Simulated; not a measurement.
# AlC₂ (doublet): PBE, BLYP, r2SCAN, B97M-V, PBE0, B3LYP, wB97M-V over vertical spin and charge gaps, def2-QZVPP

Aim: run AlC₂ (doublet) with these functionals over vertical spin and charge gaps, and hold them against the top wave-function level at the same points.

Computed with an electronic-structure code, Gaussian basis. Level: def2-QZVPP, all electrons in the functionals.

The runs, in order: PBE, BLYP, r2SCAN, B97M-V, PBE0, B3LYP, wB97M-V, at charge 0, doublet; charge 0, quartet; charge 1, singlet; charge 1, triplet.

2 further runs of the same task are left out: 2 set aside as unsound or not needed.

## (1) The system

The geometry is a PBE0/def2-TZVP stationary point (not a proven minimum).

3 atoms, charge 0, spin multiplicity 2.

Atoms are counted from 1 here; the program's logs count them from 0.

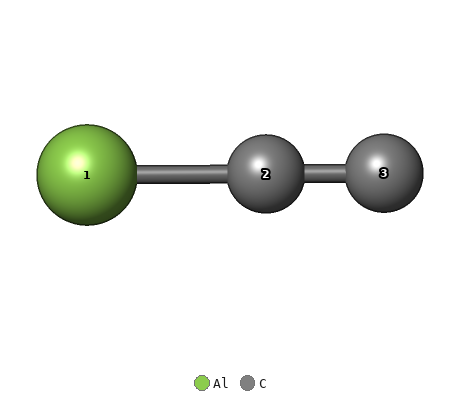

The geometry (aluminium green, carbon grey); atoms are numbered from 1 in the order of the file.

No dispersion term is added; B97M-V, wB97M-V hold VV10 nonlocal correlation. B3LYP takes the VWN-RPA correlation.

The geometry shown and the zero of energy belong to the point charge 0, doublet. The yardstick, UCCSD(T), and other wave-function levels (R restricted, U unrestricted, valence and pair active spaces) come from earlier runs.

## (2) PBE, charge 0, doublet

Input file in.yaml:

```yaml
crystal:
  periodic: [false, false, false]
  atoms:
    - {symbol: Al, position_ang: [0.000000, 0.000000, 1.669700]}
    - {symbol: C, position_ang: [0.000000, 0.000000, -0.212900]}
    - {symbol: C, position_ang: [0.000000, 0.000000, -1.456800]}
basis:
  gaussian: {orbitals: "def2-QZVPP.json"}
magnetization: {spin_polarized: true, initial_magnetization: 1}
hamiltonian: {xc: {name: PBE}}
output: {orbitals: {seedname: orbitals}}
```

Command:

```console
$ dft run in.yaml --threads 2 --pin off --events-out ev --progress --plain --max-ram 24576MiB --backend cuda --devices 0, --max-vram 18GiB
```

The log of the run (excerpt; [...] marks lines left out):

```text
Functional definition: PBE
  name "PBE"
  cite "Perdew, Burke & Ernzerhof, Phys. Rev. Lett. 77, 3865 (1996) doi:10.1103/PhysRevLett.77.3865"
  parent pbe
[...]
680 factors; their error is unknown
[...]
mean field -8660.58661112 eV, -318.2706876022 hartree, gradient 5.2e-6 eV, S^2 0.755623; 6 other end points of the search recorded, 0 dependent functions left out
reference -8660.58664728 eV, -318.2706889312 hartree; 13, 12 occupied and 171, 172 virtual orbitals, 680 factors
Total energy: -8660.58664728 eV, -318.2706889312 hartree
```

It took 5.5 s on 1 × H100 (card shared with other runs) with 2 threads of AMD EPYC 7R13, shared host; peak host memory 0.79 GiB.

From the report: ⟨S²⟩ of the determinant 0.756 (pure doublet: 0.75).

## (3) PBE, charge 0, quartet

in.yaml: that of step 2 with these lines changed.

```diff
@@ -8,3 +8,3 @@
   gaussian: {orbitals: "def2-QZVPP.json"}
-magnetization: {spin_polarized: true, initial_magnetization: 1}
+magnetization: {spin_polarized: true, initial_magnetization: 3}
 hamiltonian: {xc: {name: PBE}}
```

Same command.

The log of the run (excerpt; [...] marks lines left out):

```text
Functional definition: PBE
  name "PBE"
  cite "Perdew, Burke & Ernzerhof, Phys. Rev. Lett. 77, 3865 (1996) doi:10.1103/PhysRevLett.77.3865"
  parent pbe
[...]
680 factors; their error is unknown
[...]
mean field -8657.83418303 eV, -318.1695377357 hartree, gradient 2.5e-6 eV, S^2 3.773839; 11 other end points of the search recorded, 0 dependent functions left out
reference -8657.83422662 eV, -318.1695393375 hartree; 14, 11 occupied and 170, 173 virtual orbitals, 680 factors
Total energy: -8657.83422662 eV, -318.1695393375 hartree
```

It took 6 s on 1 × H100 (card shared with other runs) with 2 threads of AMD EPYC 7R13, shared host; peak host memory 0.8 GiB.

From the report: ⟨S²⟩ of the determinant 3.774 (pure quartet: 3.75).

From charge 0, doublet: +2.752 eV.

## (4) PBE, charge 1, singlet

in.yaml: that of step 3 with these lines changed.

```diff
@@ -8,3 +8,4 @@
   gaussian: {orbitals: "def2-QZVPP.json"}
-magnetization: {spin_polarized: true, initial_magnetization: 3}
+total_charge: 1
+magnetization: {spin_polarized: true, initial_magnetization: 0}
 hamiltonian: {xc: {name: PBE}}
```

The command is unchanged.

The log of the run (excerpt; [...] marks lines left out):

```text
Functional definition: PBE
  name "PBE"
  cite "Perdew, Burke & Ernzerhof, Phys. Rev. Lett. 77, 3865 (1996) doi:10.1103/PhysRevLett.77.3865"
  parent pbe
[...]
680 factors; their error is unknown
[...]
mean field -8651.51633534 eV, -317.9373611153 hartree, gradient 1.9e-5 eV, S^2 0.870280; 10 other end points of the search recorded, 0 dependent functions left out
reference -8651.51637755 eV, -317.9373626665 hartree; 12, 12 occupied and 172, 172 virtual orbitals, 680 factors
Total energy: -8651.51637755 eV, -317.9373626665 hartree
```

Wall time 5.5 s (1 × H100 (card shared with other runs) with 2 threads of AMD EPYC 7R13, shared host); peak host memory 0.82 GiB.

From the report: ⟨S²⟩ of the determinant 0.870 (pure singlet: 0.00). The determinant is far from a pure spin state, so its energy mixes those of several spin states (harmless only where they are near-degenerate, as at dissociation).

From charge 0, doublet: +9.070 eV.

## (5) PBE, charge 1, triplet

in.yaml: that of step 4 with these lines changed.

```diff
@@ -9,3 +9,3 @@
 total_charge: 1
-magnetization: {spin_polarized: true, initial_magnetization: 0}
+magnetization: {spin_polarized: true, initial_magnetization: 2}
 hamiltonian: {xc: {name: PBE}}
```

The command is unchanged.

The log of the run (excerpt; [...] marks lines left out):

```text
Functional definition: PBE
  name "PBE"
  cite "Perdew, Burke & Ernzerhof, Phys. Rev. Lett. 77, 3865 (1996) doi:10.1103/PhysRevLett.77.3865"
  parent pbe
[...]
680 factors; their error is unknown
[...]
mean field -8651.27331657 eV, -317.9284303404 hartree, gradient 2.0e-5 eV, S^2 2.022263; 10 other end points of the search recorded, 0 dependent functions left out
reference -8651.27335927 eV, -317.9284319097 hartree; 13, 11 occupied and 171, 173 virtual orbitals, 680 factors
Total energy: -8651.27335927 eV, -317.9284319097 hartree
```

Run time: 5.5 s. Hardware: 1 × H100 (card shared with other runs) with 2 threads of AMD EPYC 7R13, shared host; peak host memory 0.8 GiB.

From the report: ⟨S²⟩ of the determinant 2.022 (pure triplet: 2.00).

From charge 0, doublet: +9.313 eV.

## (6) BLYP, charge 0, doublet

in.yaml: that of step 5 with these lines changed.

```diff
@@ -8,5 +8,3 @@
   gaussian: {orbitals: "def2-QZVPP.json"}
-total_charge: 1
-magnetization: {spin_polarized: true, initial_magnetization: 2}
-hamiltonian: {xc: {name: PBE}}
-output: {orbitals: {seedname: orbitals}}
+magnetization: {spin_polarized: true, initial_magnetization: 1}
+hamiltonian: {xc: {name: BLYP}}
```

Same command.

The log of the run (excerpt; [...] marks lines left out):

```text
Functional definition: BLYP
  name "BLYP"
  cite "Becke, Phys. Rev. A 38, 3098 (1988) doi:10.1103/PhysRevA.38.3098"
  cite "Lee, Yang & Parr, Phys. Rev. B 37, 785 (1988) doi:10.1103/PhysRevB.37.785"
[...]
680 factors; their error is unknown
[...]
mean field -8666.83556719 eV, -318.5003325020 hartree, gradient 2.4e-5 eV, S^2 0.754916; 5 other end points of the search recorded, 0 dependent functions left out
reference -8666.83583190 eV, -318.5003422298 hartree; 13, 12 occupied and 171, 172 virtual orbitals, 680 factors
Total energy: -8666.83583190 eV, -318.5003422298 hartree
```

Run time: 7 s. Hardware: 1 × H100 (card shared with other runs) with 2 threads of AMD EPYC 7R13, shared host; peak host memory 0.8 GiB.

From the report: ⟨S²⟩ of the determinant 0.755 (pure doublet: 0.75).

## (7) BLYP, charge 0, quartet

in.yaml: that of step 6 with these lines changed.

```diff
@@ -8,3 +8,3 @@
   gaussian: {orbitals: "def2-QZVPP.json"}
-magnetization: {spin_polarized: true, initial_magnetization: 1}
+magnetization: {spin_polarized: true, initial_magnetization: 3}
 hamiltonian: {xc: {name: BLYP}}
```

The command is unchanged.

The log of the run (excerpt; [...] marks lines left out):

```text
Functional definition: BLYP
  name "BLYP"
  cite "Becke, Phys. Rev. A 38, 3098 (1988) doi:10.1103/PhysRevA.38.3098"
  cite "Lee, Yang & Parr, Phys. Rev. B 37, 785 (1988) doi:10.1103/PhysRevB.37.785"
[...]
680 factors; their error is unknown
[...]
mean field -8663.81594421 eV, -318.3893634045 hartree, gradient 6.4e-6 eV, S^2 3.767281; 11 other end points of the search recorded, 0 dependent functions left out
reference -8663.81621566 eV, -318.3893733798 hartree; 14, 11 occupied and 170, 173 virtual orbitals, 680 factors
Total energy: -8663.81621566 eV, -318.3893733798 hartree
```

Wall time 7.5 s (1 × H100 (card shared with other runs) with 2 threads of AMD EPYC 7R13, shared host); peak host memory 0.81 GiB.

From the report: ⟨S²⟩ of the determinant 3.767 (pure quartet: 3.75).

From charge 0, doublet: +3.020 eV.

## (8) BLYP, charge 1, singlet

in.yaml: that of step 7 with these lines changed.

```diff
@@ -8,3 +8,4 @@
   gaussian: {orbitals: "def2-QZVPP.json"}
-magnetization: {spin_polarized: true, initial_magnetization: 3}
+total_charge: 1
+magnetization: {spin_polarized: true, initial_magnetization: 0}
 hamiltonian: {xc: {name: BLYP}}
```

Launched as before.

The log of the run (excerpt; [...] marks lines left out):

```text
Functional definition: BLYP
  name "BLYP"
  cite "Becke, Phys. Rev. A 38, 3098 (1988) doi:10.1103/PhysRevA.38.3098"
  cite "Lee, Yang & Parr, Phys. Rev. B 37, 785 (1988) doi:10.1103/PhysRevB.37.785"
[...]
680 factors; their error is unknown
[...]
mean field -8657.77297791 eV, -318.1672884890 hartree, gradient 9.1e-6 eV, S^2 0.805703; 11 other end points of the search recorded, 0 dependent functions left out
reference -8657.77326403 eV, -318.1672990036 hartree; 12, 12 occupied and 172, 172 virtual orbitals, 680 factors
Total energy: -8657.77326403 eV, -318.1672990036 hartree
```

It took 6.5 s on 1 × H100 (card shared with other runs) with 2 threads of AMD EPYC 7R13, shared host; peak host memory 0.79 GiB.

From the report: ⟨S²⟩ of the determinant 0.806 (pure singlet: 0.00). The determinant is far from a pure spin state, so its energy mixes those of several spin states (harmless only where they are near-degenerate, as at dissociation).

From charge 0, doublet: +9.063 eV.

## (9) BLYP, charge 1, triplet

in.yaml: that of step 8 with these lines changed.

```diff
@@ -9,3 +9,3 @@
 total_charge: 1
-magnetization: {spin_polarized: true, initial_magnetization: 0}
+magnetization: {spin_polarized: true, initial_magnetization: 2}
 hamiltonian: {xc: {name: BLYP}}
```

Launched as before.

The log of the run (excerpt; [...] marks lines left out):

```text
Functional definition: BLYP
  name "BLYP"
  cite "Becke, Phys. Rev. A 38, 3098 (1988) doi:10.1103/PhysRevA.38.3098"
  cite "Lee, Yang & Parr, Phys. Rev. B 37, 785 (1988) doi:10.1103/PhysRevB.37.785"
[...]
680 factors; their error is unknown
[...]
mean field -8657.51695474 eV, -318.1578798111 hartree, gradient 6.9e-6 eV, S^2 2.015232; 10 other end points of the search recorded, 0 dependent functions left out
reference -8657.51724346 eV, -318.1578904212 hartree; 13, 11 occupied and 171, 173 virtual orbitals, 680 factors
Total energy: -8657.51724346 eV, -318.1578904212 hartree
```

Wall time 8.5 s (1 × H100 (card shared with other runs) with 2 threads of AMD EPYC 7R13, shared host); peak host memory 0.82 GiB.

From the report: ⟨S²⟩ of the determinant 2.015 (pure triplet: 2.00).

From charge 0, doublet: +9.319 eV.

## (10) r2SCAN, charge 0, doublet

in.yaml: that of step 9 with these lines changed.

```diff
@@ -8,4 +8,3 @@
   gaussian: {orbitals: "def2-QZVPP.json"}
-total_charge: 1
-magnetization: {spin_polarized: true, initial_magnetization: 2}
-hamiltonian: {xc: {name: BLYP}}
+magnetization: {spin_polarized: true, initial_magnetization: 1}
+hamiltonian: {xc: {name: r2SCAN}}
```

Same command.

The log of the run (excerpt; [...] marks lines left out):

```text
Functional definition: r2SCAN
  name "r2SCAN"
  cite "Furness, Kaplan, Ning, Perdew & Sun, J. Phys. Chem. Lett. 11, 8208 (2020) doi:10.1021/acs.jpclett.0c02405"
  cite "Furness, Kaplan, Ning, Perdew & Sun, J. Phys. Chem. Lett. 11, 9248 (2020) doi:10.1021/acs.jpclett.0c03077"
  parent r2scan
[...]
680 factors; their error is unknown
[...]
mean field -8664.69372573 eV, -318.4216212803 hartree, gradient 1.6e-5 eV, S^2 0.763074; 6 other end points of the search recorded, 0 dependent functions left out
reference -8664.69374270 eV, -318.4216219039 hartree; 13, 12 occupied and 171, 172 virtual orbitals, 680 factors
Total energy: -8664.69374270 eV, -318.4216219039 hartree
```

Wall time 7 s (1 × H100 (card shared with other runs) with 2 threads of AMD EPYC 7R13, shared host); peak host memory 0.82 GiB.

From the report: ⟨S²⟩ of the determinant 0.763 (pure doublet: 0.75).

## (11) r2SCAN, charge 0, quartet

in.yaml: that of step 10 with these lines changed.

```diff
@@ -8,3 +8,3 @@
   gaussian: {orbitals: "def2-QZVPP.json"}
-magnetization: {spin_polarized: true, initial_magnetization: 1}
+magnetization: {spin_polarized: true, initial_magnetization: 3}
 hamiltonian: {xc: {name: r2SCAN}}
```

Same command.

The log of the run (excerpt; [...] marks lines left out):

```text
Functional definition: r2SCAN
  name "r2SCAN"
  cite "Furness, Kaplan, Ning, Perdew & Sun, J. Phys. Chem. Lett. 11, 8208 (2020) doi:10.1021/acs.jpclett.0c02405"
  cite "Furness, Kaplan, Ning, Perdew & Sun, J. Phys. Chem. Lett. 11, 9248 (2020) doi:10.1021/acs.jpclett.0c03077"
  parent r2scan
[...]
680 factors; their error is unknown
[...]
mean field -8662.37972481 eV, -318.3365833149 hartree, gradient 4.4e-5 eV, S^2 3.810790; 11 other end points of the search recorded, 0 dependent functions left out
reference -8662.37974595 eV, -318.3365840916 hartree; 14, 11 occupied and 170, 173 virtual orbitals, 680 factors
Total energy: -8662.37974595 eV, -318.3365840916 hartree
```

Wall time 7.5 s (1 × H100 (card shared with other runs) with 2 threads of AMD EPYC 7R13, shared host); peak host memory 0.82 GiB.

From the report: ⟨S²⟩ of the determinant 3.811 (pure quartet: 3.75).

From charge 0, doublet: +2.314 eV.

## (12) r2SCAN, charge 1, singlet

in.yaml: that of step 11 with these lines changed.

```diff
@@ -8,3 +8,4 @@
   gaussian: {orbitals: "def2-QZVPP.json"}
-magnetization: {spin_polarized: true, initial_magnetization: 3}
+total_charge: 1
+magnetization: {spin_polarized: true, initial_magnetization: 0}
 hamiltonian: {xc: {name: r2SCAN}}
```

Launched as before.

The log of the run (excerpt; [...] marks lines left out):

```text
Functional definition: r2SCAN
  name "r2SCAN"
  cite "Furness, Kaplan, Ning, Perdew & Sun, J. Phys. Chem. Lett. 11, 8208 (2020) doi:10.1021/acs.jpclett.0c02405"
  cite "Furness, Kaplan, Ning, Perdew & Sun, J. Phys. Chem. Lett. 11, 9248 (2020) doi:10.1021/acs.jpclett.0c03077"
  parent r2scan
[...]
680 factors; their error is unknown
[...]
mean field -8655.90432284 eV, -318.0986166818 hartree, gradient 2.6e-5 eV, S^2 1.028925; 6 other end points of the search recorded, 0 dependent functions left out
reference -8655.90433808 eV, -318.0986172418 hartree; 12, 12 occupied and 172, 172 virtual orbitals, 680 factors
Total energy: -8655.90433808 eV, -318.0986172418 hartree
```

Run time: 5.5 s. Hardware: 1 × H100 (card shared with other runs) with 2 threads of AMD EPYC 7R13, shared host; peak host memory 0.82 GiB.

From the report: ⟨S²⟩ of the determinant 1.029 (pure singlet: 0.00). The determinant is far from a pure spin state, so its energy mixes those of several spin states (harmless only where they are near-degenerate, as at dissociation).

From charge 0, doublet: +8.789 eV.

## (13) r2SCAN, charge 1, triplet

in.yaml: that of step 12 with these lines changed.

```diff
@@ -9,3 +9,3 @@
 total_charge: 1
-magnetization: {spin_polarized: true, initial_magnetization: 0}
+magnetization: {spin_polarized: true, initial_magnetization: 2}
 hamiltonian: {xc: {name: r2SCAN}}
```

The command is unchanged.

The log of the run (excerpt; [...] marks lines left out):

```text
Functional definition: r2SCAN
  name "r2SCAN"
  cite "Furness, Kaplan, Ning, Perdew & Sun, J. Phys. Chem. Lett. 11, 8208 (2020) doi:10.1021/acs.jpclett.0c02405"
  cite "Furness, Kaplan, Ning, Perdew & Sun, J. Phys. Chem. Lett. 11, 9248 (2020) doi:10.1021/acs.jpclett.0c03077"
  parent r2scan
[...]
680 factors; their error is unknown
[...]
mean field -8655.70952426 eV, -318.0914579658 hartree, gradient 4.8e-5 eV, S^2 2.057468; 6 other end points of the search recorded, 0 dependent functions left out
reference -8655.70953948 eV, -318.0914585251 hartree; 13, 11 occupied and 171, 173 virtual orbitals, 680 factors
Total energy: -8655.70953948 eV, -318.0914585251 hartree
```

Run time: 6 s. Hardware: 1 × H100 (card shared with other runs) with 2 threads of AMD EPYC 7R13, shared host; peak host memory 0.84 GiB.

From the report: ⟨S²⟩ of the determinant 2.057 (pure triplet: 2.00).

From charge 0, doublet: +8.984 eV.

## (14) B97M-V, charge 0, doublet

in.yaml: that of step 13 with these lines changed.

```diff
@@ -8,4 +8,3 @@
   gaussian: {orbitals: "def2-QZVPP.json"}
-total_charge: 1
-magnetization: {spin_polarized: true, initial_magnetization: 2}
-hamiltonian: {xc: {name: r2SCAN}}
+magnetization: {spin_polarized: true, initial_magnetization: 1}
+hamiltonian: {xc: {name: B97M-V}}
```

Same command.

The log of the run (excerpt; [...] marks lines left out):

```text
Functional definition: B97M-V
  name "B97M-V"
  cite "Mardirossian & Head-Gordon, J. Chem. Phys. 142, 074111 (2015) doi:10.1063/1.4907719"
  cite "Becke, J. Chem. Phys. 107, 8554 (1997) doi:10.1063/1.475007"
  cite "Vydrov & Van Voorhis, J. Chem. Phys. 133, 244103 (2010) doi:10.1063/1.3521275"
  # Of w^i u^j: cxij and so on, Table III.
[...]
  gx(w, u) = cx00 + cx01*u + cx02*u^2 + (cx10 + cx11*u)*w
[...]
  gos(w, u) = cos00 + cos01*u + cos03*u^3 + cos10*w + cos32*w^3*u^2
[...]
      + integral(e_c_pw_mod_opposite_spin*gos(b97_w_opposite, b97_u_opposite)) + vv10(b, c)
680 factors; their error is unknown
[...]
mean field -8665.26383144 eV, -318.4425722785 hartree, gradient 2.4e-5 eV, S^2 0.756222; 8 other end points of the search recorded, 0 dependent functions left out
reference -8665.26388510 eV, -318.4425742506 hartree; 13, 12 occupied and 171, 172 virtual orbitals, 680 factors
Total energy: -8665.26388510 eV, -318.4425742506 hartree
```

Wall time 7.5 s (1 × H100 (card shared with other runs) with 2 threads of AMD EPYC 7R13, shared host); peak host memory 0.88 GiB.

From the report: ⟨S²⟩ of the determinant 0.756 (pure doublet: 0.75).

## (15) B97M-V, charge 0, quartet

in.yaml: that of step 14 with these lines changed.

```diff
@@ -8,3 +8,3 @@
   gaussian: {orbitals: "def2-QZVPP.json"}
-magnetization: {spin_polarized: true, initial_magnetization: 1}
+magnetization: {spin_polarized: true, initial_magnetization: 3}
 hamiltonian: {xc: {name: B97M-V}}
```

Same command.

The log of the run (excerpt; [...] marks lines left out):

```text
Functional definition: B97M-V
  name "B97M-V"
  cite "Mardirossian & Head-Gordon, J. Chem. Phys. 142, 074111 (2015) doi:10.1063/1.4907719"
  cite "Becke, J. Chem. Phys. 107, 8554 (1997) doi:10.1063/1.475007"
  cite "Vydrov & Van Voorhis, J. Chem. Phys. 133, 244103 (2010) doi:10.1063/1.3521275"
  # Of w^i u^j: cxij and so on, Table III.
[...]
  gx(w, u) = cx00 + cx01*u + cx02*u^2 + (cx10 + cx11*u)*w
[...]
  gos(w, u) = cos00 + cos01*u + cos03*u^3 + cos10*w + cos32*w^3*u^2
[...]
      + integral(e_c_pw_mod_opposite_spin*gos(b97_w_opposite, b97_u_opposite)) + vv10(b, c)
680 factors; their error is unknown
[...]
mean field -8662.39540743 eV, -318.3371596404 hartree, gradient 7.4e-6 eV, S^2 3.786669; 11 other end points of the search recorded, 0 dependent functions left out
reference -8662.39546895 eV, -318.3371619014 hartree; 14, 11 occupied and 170, 173 virtual orbitals, 680 factors
Total energy: -8662.39546895 eV, -318.3371619014 hartree
```

It took 10 s on 1 × H100 (card shared with other runs) with 2 threads of AMD EPYC 7R13, shared host; peak host memory 0.89 GiB.

From the report: ⟨S²⟩ of the determinant 3.787 (pure quartet: 3.75).

From charge 0, doublet: +2.868 eV.

## (16) B97M-V, charge 1, singlet

in.yaml: that of step 15 with these lines changed.

```diff
@@ -8,3 +8,4 @@
   gaussian: {orbitals: "def2-QZVPP.json"}
-magnetization: {spin_polarized: true, initial_magnetization: 3}
+total_charge: 1
+magnetization: {spin_polarized: true, initial_magnetization: 0}
 hamiltonian: {xc: {name: B97M-V}}
```

The command is unchanged.

The log of the run (excerpt; [...] marks lines left out):

```text
Functional definition: B97M-V
  name "B97M-V"
  cite "Mardirossian & Head-Gordon, J. Chem. Phys. 142, 074111 (2015) doi:10.1063/1.4907719"
  cite "Becke, J. Chem. Phys. 107, 8554 (1997) doi:10.1063/1.475007"
  cite "Vydrov & Van Voorhis, J. Chem. Phys. 133, 244103 (2010) doi:10.1063/1.3521275"
  # Of w^i u^j: cxij and so on, Table III.
[...]
  gx(w, u) = cx00 + cx01*u + cx02*u^2 + (cx10 + cx11*u)*w
[...]
  gos(w, u) = cos00 + cos01*u + cos03*u^3 + cos10*w + cos32*w^3*u^2
[...]
      + integral(e_c_pw_mod_opposite_spin*gos(b97_w_opposite, b97_u_opposite)) + vv10(b, c)
680 factors; their error is unknown
[...]
mean field -8656.25689916 eV, -318.1115736224 hartree, gradient 2.1e-5 eV, S^2 0.916012; 9 other end points of the search recorded, 0 dependent functions left out
reference -8656.25695791 eV, -318.1115757815 hartree; 12, 12 occupied and 172, 172 virtual orbitals, 680 factors
Total energy: -8656.25695791 eV, -318.1115757815 hartree
```

It took 7.5 s on 1 × H100 (card shared with other runs) with 2 threads of AMD EPYC 7R13, shared host; peak host memory 0.88 GiB.

From the report: ⟨S²⟩ of the determinant 0.916 (pure singlet: 0.00). The determinant is far from a pure spin state, so its energy mixes those of several spin states (harmless only where they are near-degenerate, as at dissociation).

From charge 0, doublet: +9.007 eV.

(Continued in part 2 of 2.)
